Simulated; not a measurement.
# X-ray emission from the valence band of Cu₂WS₄ monolayer

Cu₂WS₄ monolayer; a = 5.414 Å in the plane. A PBEsol calculation by the program (a plane-wave cutoff of 420 eV and 6 × 6 × 1 k-points). Each emission line was made from the density of states around the emitting atom, broadened by 0.2 eV (Gaussian, full width) and by the core hole's lifetime, without transition matrix elements; energies count from the valence-band top, not from the core level.

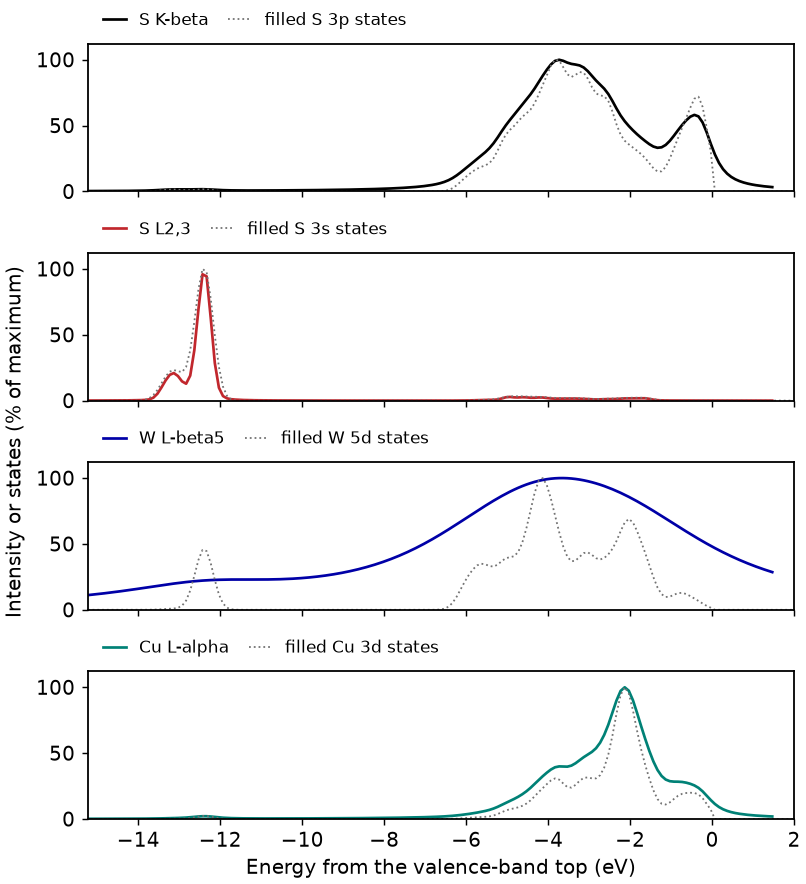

Maxima of at least 15 % of a line's height: S K-beta at −3.8 eV (100 %) and −0.4 eV (58 %); S L2,3 at −13.2 eV (21 %) and −12.4 eV (100 %); W L-beta5 at −3.7 eV; Cu L-alpha at −2.1 eV. Each line shows only some of the states around its own atom: S K-beta the p states of S; S L2,3 the s and d states of S (this run's projection holds S 3s alone); W L-beta5 the d states of W; Cu L-alpha the d states of Cu.

The run has no spin–orbit coupling, which matters for W.

Cost of the run (SCF, states at listed k-points, fields at the nuclei and DOS, PBEsol, Cu2WS4, 7 atoms, k-mesh 6×6×1, cutoff 420 eV): 26 s of wall time on 4 threads of Intel Xeon Platinum 8488C (Sapphire Rapids), shared host.
